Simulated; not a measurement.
## Single-point calculation, with input and output: LiB6N6 (charge +1)

The run: single-point calculation of LiB6N6 (defect cell, 13 atoms in the cell, total charge +1). Method and program: DFT LDA+D3(BJ), scalar-relativistic, plane waves, PAW, PAW set soft_1, no spin polarisation.

The structure derives from a Materials Project entry. Figures and captions count atoms from 1; the log counts them from 0 in places.

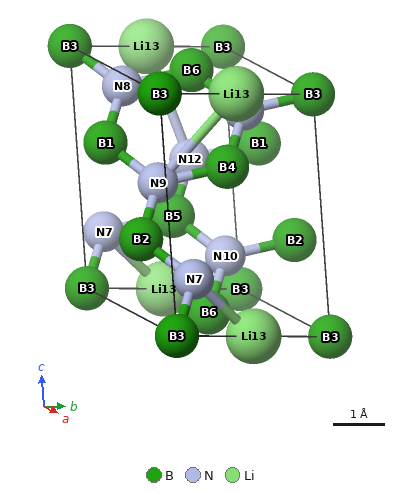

*The structure as given in the input (ball-and-stick view of the cell of the calculation, seen slightly off an axis; atoms are numbered from 1 in the order of the input).*

**Input file**
```yaml
crystal:
  lattice:
    - [-1.2408931374, 3.5821499345, -2.9841496014]
    - [3.7226794122, 0.7164299869, 2.9841496014]
    - [2.4817862748, -2.8657199476, -2.9841496014]
  atoms:
    - { symbol: B, position: [0.3332959209, 1.60339e-05, 0.6666239096] }
    - { symbol: B, position: [0.6666292542, 1.60339e-05, 0.3332905763] }
    - { symbol: B, position: [0.9999625876, 1.60339e-05, 0.9999572429] }
    - { symbol: B, position: [0.8332959209, 0.5000160339, 0.6666239096] }
    - { symbol: B, position: [0.1666292542, 0.5000160339, 0.3332905763] }
    - { symbol: B, position: [0.4999625876, 0.5000160339, 0.9999572429] }
    - { symbol: "N", position: [0.9455322458, 0.1662004661, 0.2234654237] }
    - { symbol: "N", position: [0.2788655791, 0.1662004661, 0.8901320904] }
    - { symbol: "N", position: [0.6121989124, 0.1662004661, 0.5567987571] }
    - { symbol: "N", position: [0.4455322458, 0.6662004661, 0.2234654237] }
    - { symbol: "N", position: [0.7788655791, 0.6662004661, 0.8901320904] }
    - { symbol: "N", position: [0.1121989124, 0.6662004661, 0.5567987571] }
    - { symbol: Li, position: [0.9999625876, 0.5000160339, 0.9999572429] }
total_charge: 1
basis:
  ecutwfc: 420
kpoints:
  mp_grid: { grid: [6, 6, 4] }
hamiltonian:
  xc: lda
  pseudopotentials: { kind: paw, paw: { folder: soft_1 } }
  dispersion: d3bj
scf:
  occupations: { method: gaussian, width: 0.05 }
output:
  forces: true
  stress: true
  eigenvalues: true
  write_density: true
  write_potential: true
  elf: true
  volumetric_format: npy
```

Machine: 4 threads of Intel Xeon (Sapphire Rapids), 32 GiB of memory available, shared host.

Launch command:
```bash
dft run input.yaml --threads 4 --pin off --max-ram 8192MiB --backend cpu --events-out ev --progress --plain --runs-dir out
```

**Log**
```
Warning: [file] the record states the generating functional pbe (its physics header spells it `PBE`), which answers neither for hamiltonian.xc's functional nor for the lda family's — results may be inconsistent (PPs are generated against a specific XC)
Warning: [file] the record states the generating functional pbe (its physics header spells it `PBE`), which answers neither for hamiltonian.xc's functional nor for the lda family's — results may be inconsistent (PPs are generated against a specific XC)
Warning: [file] the record states the generating functional pbe (its physics header spells it `PBE`), which answers neither for hamiltonian.xc's functional nor for the lda family's — results may be inconsistent (PPs are generated against a specific XC)
Warning: the engine holds no damping parameters fitted to this dispersion correction and functional, so the run takes those fitted to pbe (hamiltonian.dispersion, under Limitations)
Engine: dft, x86_64-unknown-linux-gnu
Pseudopotentials: kind: paw
Pseudopotential: B, paw, valence charge 3, recommended cutoff 420 eV (normal), [file]
Pseudopotential: N, paw, valence charge 5, recommended cutoff 420 eV (normal), [file]
Pseudopotential: Li, paw, valence charge 3, recommended cutoff 420 eV (normal), [file]
Functional definition: SPW92
  exchange = slater_x
  correlation = pw_c
Crystal: 13 atoms, lattice volume = 95.506 Å³
Basis set: ecut = 420 eV, 1853 PW (Γ)
Bands: 38, of which v1, the nominal top of the filled ones, is band 25 counted from 1 (24 counted from 0)
Symmetry: 1 space group operations
Space group: P1 (ITA 1), of the structure as read, at distance tolerance 4.6e-5 Å
k-points: 76 of 144 (time reversal used)
Non-local potential: B, projectors of the file, l = 0: 2, l = 1: 2, l = 2: 1
Non-local potential: N, projectors of the file, l = 0: 2, l = 1: 2, l = 2: 1
Non-local potential: Li, projectors of the file, l = 0: 3, l = 1: 2, l = 2: 1
PAW form: soft (Blöchl's): semilocal exchange-correlation on the pseudo side does not see the compensation charge
PAW frozen core: B, regenerated for the run's functional, and the local potential with it (the file was generated under x = pbe(κ = 0.804, μ = 0.2195149727645171), c = pbe(β = 0.06672455060314922))
PAW frozen core: N, regenerated for the run's functional, and the local potential with it (the file was generated under x = pbe(κ = 0.804, μ = 0.2195149727645171), c = pbe(β = 0.06672455060314922))
PAW one-centre angular grid: B, 110 points (default); XC on 64 Gauss nodes
PAW one-centre angular grid: N, 110 points (default); XC on 64 Gauss nodes
PAW one-centre angular grid: Li, 110 points (default); XC on 64 Gauss nodes
Initial density: superposition of atomic densities (chi_scale 0.1, normalization cell, long waves kept (reshape's long-wave potential 0.03 eV rms))
Initial wavefunctions: pseudopotential atomic-orbital guess
Functional: x = slater, c = lda
SCF iter   1: F=—  HF=-3379.876455 eV  |F-HF|=—  |Δ(HF+E_count)|=         —  Δρ=1.72e-1  dr2=2.78e1  ethr=3.10e-3  ⟨swp⟩=6.2  Hψ=13869  notcnv=0  defer=139
preconditioner: auto → Resta (q_TF=auto, 2.449 Å⁻¹)  ε∞=3.3  [insulator: Δε(μ)=4.078 eV  Ē_g=17.365 eV  σ=0.050 eV  W_gap=1.00  n_scr=20 (ndim 8)  ℏωp=26.3 eV  f_vac=0.000  D(μ)=0.00/eV (n_scr^D=0)  ε∞_Penn≈3.3]
SCF iter   2: F=—  HF=-3370.748953 eV  |F-HF|=—  |Δ(HF+E_count)|=    9.13e0  Δρ=6.85e-2  dr2=4.04e0  ethr=3.10e-3  ⟨swp⟩=4.0  Hψ=7392  notcnv=0  defer=609
SCF iter   3: F=—  HF=-3369.210111 eV  |F-HF|=—  |Δ(HF+E_count)|=    1.54e0  Δρ=2.47e-2  dr2=6.38e-1  ethr=3.10e-3  ⟨swp⟩=2.6  Hψ=4651  notcnv=0  defer=603
SCF iter   4: F=—  HF=-3368.950524 eV  |F-HF|=—  |Δ(HF+E_count)|=   2.60e-1  Δρ=4.10e-3  dr2=1.27e-2  ethr=1.28e-3  ⟨swp⟩=2.9  Hψ=5241  notcnv=0  defer=584
SCF iter   5: F=—  HF=-3368.951270 eV  |F-HF|=—  |Δ(HF+E_count)|=   7.47e-4  Δρ=1.81e-3  dr2=2.61e-3  ethr=2.54e-5  ⟨swp⟩=2.3  Hψ=4404  notcnv=0  defer=584
SCF iter   6: F=—  HF=-3368.951023 eV  |F-HF|=—  |Δ(HF+E_count)|=   2.48e-4  Δρ=5.03e-4  dr2=2.08e-4  ethr=5.23e-6  ⟨swp⟩=2.0  Hψ=4105  notcnv=0  defer=584
SCF iter   7: F=—  HF=-3368.951010 eV  |F-HF|=—  |Δ(HF+E_count)|=   1.25e-5  Δρ=8.56e-5  dr2=3.96e-6  ethr=4.16e-7  ⟨swp⟩=2.1  Hψ=3753  notcnv=0  defer=584
SCF iter   8: F=—  HF=-3368.951011 eV  |F-HF|=—  |Δ(HF+E_count)|=   1.11e-6  Δρ=2.69e-5  dr2=5.80e-7  ethr=7.92e-9  ⟨swp⟩=2.0  Hψ=4264  notcnv=0  defer=584
SCF iter   9: F=-3368.951011 eV  HF=-3368.951011 eV  |F-HF|=1.27e-8  |Δ(HF+E_count)|=   1.19e-7  Δρ=6.45e-6  dr2=2.98e-8  ethr=2.00e-10  ⟨swp⟩=18.5  Hψ=25432  notcnv=0
SCF 1 converged in 9 iterations: F = -3368.951011 eV  dr2 = 2.98e-8
  greatest PAW one-centre occupation: 1.001 electrons in one spin orbital (limit 2), on the Li atom at site 12 (counted from 0), in its partial waves of l = 0
SCF converged after 9 iterations
Free energy (F): -3368.951011 eV
Harris-Foulkes:  -3368.951011 eV  (|F-HF|=1.27e-8)
Internal energy: -3368.951011 eV  (E = F + TS)
E sigma→0 (E₀):  -3368.951011 eV
Fermi energy:    8.002144 eV
--- Per-component energies (eV) ---
  E_band       = -112.341939
  E_kinetic    = 1106.906096
  E_local      = -1741.389052  (includes V_loc(G=0)·N_el)
  E_nonlocal   = 252.560934
  E_hartree    = 561.290159
  E_xc         = -551.156102
  E_vxc        = -683.694951  (∫ρ·V_xc dr)
  E_paw        = -1174.288443  (= ΣΔE_a)
  E_vpaw       = -169.312674  (= ΣTr[D̂ρ^β])
  E_aug_tail   = 0.006007  (compensation charges beyond the density's cutoff)
  E_ewald      = -1821.268996
  E_disp       = -2.366884  (pairwise vdW)
  E_core_change = 0.755270  (= ΣΔE_core)
  E_smearing   = -0.000000  (= −TS)
  E_closure    = 0.000000  (closes the sum)
  E_deformation_potential = 17.134041  (in the stress; not in F)
  Σ components = -3368.951011   (vs F -3368.951011, Δ=0.00e0)
--- Forces (eV/Å), atoms counted from 1 ---
  atom   1  B      0.14244263     0.09983792     0.25021416
  atom   2  B      0.35858824    -0.13575444    -0.09590784
  atom   3  B     -0.03873287     0.36552851    -0.03058982
  atom   4  B     -2.00182232     0.95484811     5.04450210
  atom   5  B      1.72627868    -1.06240240    -5.06287892
  atom   6  B     -0.32260015    -0.15716940    -0.04940909
  atom   7  N      0.26487664     0.20456613     0.41881953
  atom   8  N      0.23416585    -0.16146982     0.05890719
  atom   9  N      0.46809205     0.17012939    -0.38988331
  atom  10  N     -0.06541211    -0.32637472     0.48385355
  atom  11  N      0.71051941    -0.37991369     1.59204503
  atom  12  N     -0.10787239    -0.33710329    -0.13844688
  atom  13  Li    -1.36852901     0.76527233    -2.08115844
  max |Σ_I F_I| component: 6.73e-5 eV/Å
--- Stress (GPa, compression-positive) ---
       15.828871      -2.182141      -4.357132
       -2.182141      13.372279       2.565871
       -4.357132       2.565871      33.615038
  P = ⅓ Tr σ = 20.9387 GPa (209.387 kbar)
--- Band table (eV; the first three rows and the last of 76) ---
  k-point 0: bands = ["-37.2344", "-11.4655", "-9.2893", "-8.9217", "-8.2116", "-8.0662", "-7.9215", "-2.6809", "-1.8525", "-1.7712", "-0.6119", "-0.5666", "0.9178", "1.1174", "2.1812", "2.3196", "2.5780", "2.6579", "2.7193", "2.8412", "4.2374", "4.7152", "5.1257", "5.1452", "5.8671", "11.0845", "12.1050", "12.2446", "12.5761", "13.7977", "13.9578", "16.5322", "16.8503", "16.9338", "17.9301", "18.0499", "18.2058", "18.5300"]
  k-point 1: bands = ["-37.2344", "-11.2763", "-9.9722", "-8.4612", "-8.2064", "-7.9868", "-7.9161", "-2.4917", "-2.3951", "-1.8949", "-1.2772", "0.3196", "1.0974", "1.6960", "1.9587", "1.9753", "2.2668", "2.4052", "3.4512", "3.7733", "4.0754", "4.5337", "4.8814", "5.2981", "5.4030", "10.7336", "11.9138", "12.0519", "12.3444", "13.5378", "15.5219", "16.4751", "16.8273", "17.1193", "17.4224", "18.0737", "18.4740", "18.6712"]
  k-point 2: bands = ["-37.2344", "-10.7662", "-10.7181", "-8.3245", "-8.1991", "-7.9250", "-7.8230", "-2.6863", "-2.4109", "-1.8537", "-1.7540", "0.8711", "1.0974", "1.5953", "2.0354", "2.0994", "2.2810", "3.0256", "3.1832", "4.0881", "4.2708", "4.3412", "4.7028", "4.7607", "5.8512", "9.6054", "11.4990", "12.1423", "12.3428", "15.2101", "15.4361", "16.3618", "16.6525", "17.6064", "17.7749", "18.0239", "18.3232", "18.7274"]
  k-point 75: bands = ["-37.2344", "-10.9969", "-9.4531", "-9.3971", "-8.3327", "-8.1616", "-7.9020", "-2.5753", "-1.8177", "-1.5796", "-0.5205", "-0.4248", "-0.3473", "1.0307", "1.1047", "2.1518", "2.7152", "2.8562", "4.3519", "4.7881", "4.9611", "5.0764", "5.0933", "5.6348", "5.8354", "10.1376", "10.6216", "11.5280", "12.8493", "13.4010", "15.1218", "15.7700", "16.1511", "16.8593", "17.6711", "17.7980", "17.8349", "17.9047"]
```

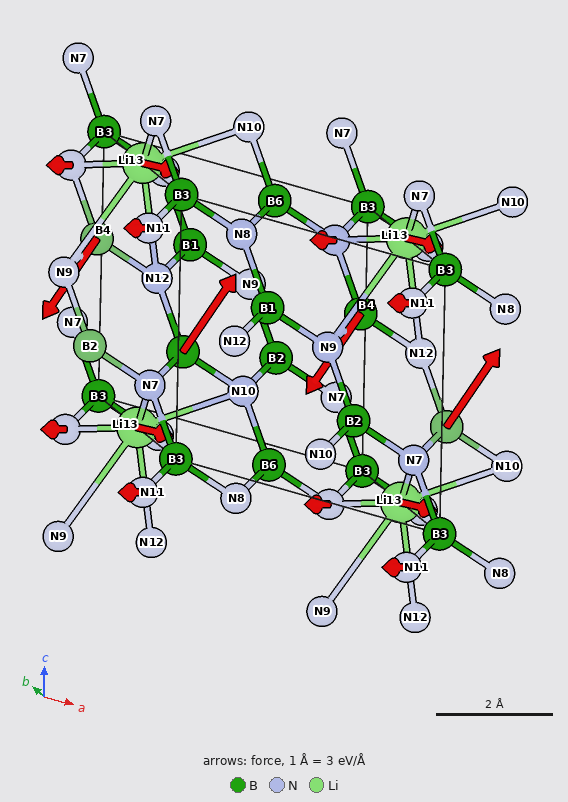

*Forces on the atoms as red arrows (ball-and-stick view of the cell of the calculation, seen slightly off an axis; neighbours outside the cell are drawn fainter; atoms are numbered from 1 in the order of the input); the smallest are left out.*

The largest act on B4 (5.51 eV/Å); B5 (5.45 eV/Å); Li13 (2.61 eV/Å); N11 (1.78 eV/Å). The geometry is not a stationary point of this energy.

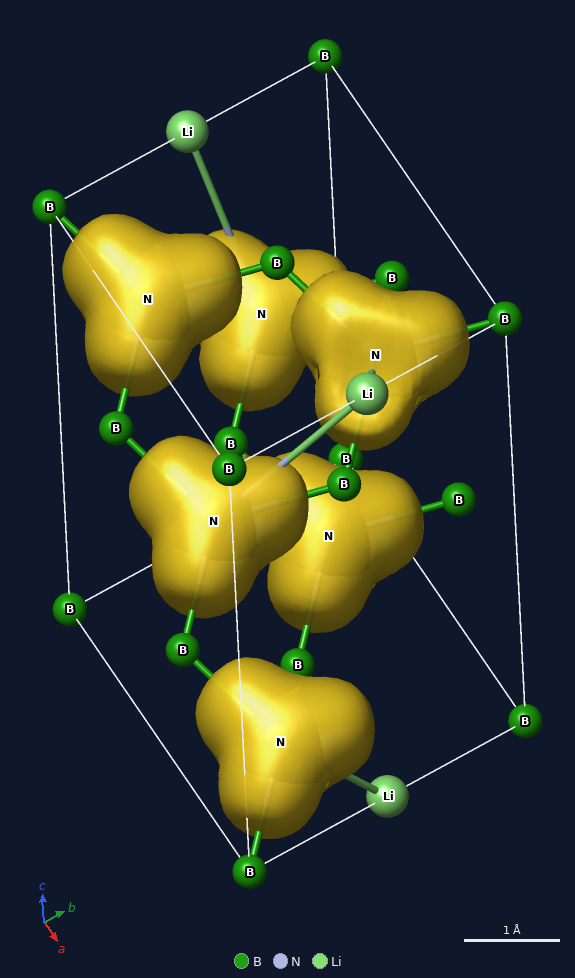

*Isosurface of the ELF at 0.7 (yellow), seen at an oblique angle. Core shells and regions of very low density are left out. Sticks mark near contacts. The outline is the calculation cell.*

Values along the shortest contacts: B–N (1.43 Å): the ELF peaks at about 0.90 between the atoms (a polar covalent bond). Li–N (1.65 Å): the ELF is about 0.65 at the midpoint. Core electrons are frozen (PAW), so the fields are smoothed inside the atomic spheres.

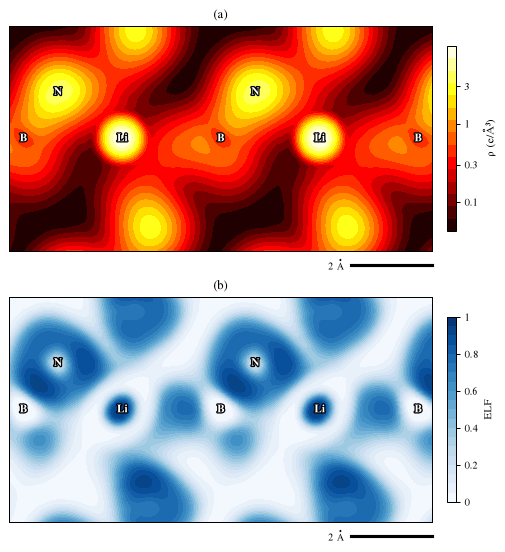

*(a) valence charge density (pseudo); (b) electron localisation function on the (100) plane of the calculation cell.*

The section cuts through B, N and Li sites. B–N (1.43 Å): the density is about 1.8 e/Å³ at the midpoint; the ELF peaks at about 0.95 between the atoms (a shared but strongly polarised pair). Away from the nuclei the density in this plane falls to 0.04 e/Å³ at its lowest. The strong features right at Li lie inside the PAW spheres (semicore, d or f shells) and say nothing about bonding.

**Results in brief**

- outcome: converged
- electrons treated: 50
- free energy: −3368.9510 eV
- Fermi energy: 8.002 eV
- gap on the k-point mesh: 3.21 eV
- pressure: 20.94 GPa
- largest force (length of the vector): 5.511 eV/Å
- wall time: 6.7 s (CPU time 26 s)
- peak memory: 0.57 GiB

**Remarks**

Notes on the run: the PAW datasets were made with another functional; the dispersion correction has no parameters fitted for this combination and takes those fitted for PBE.
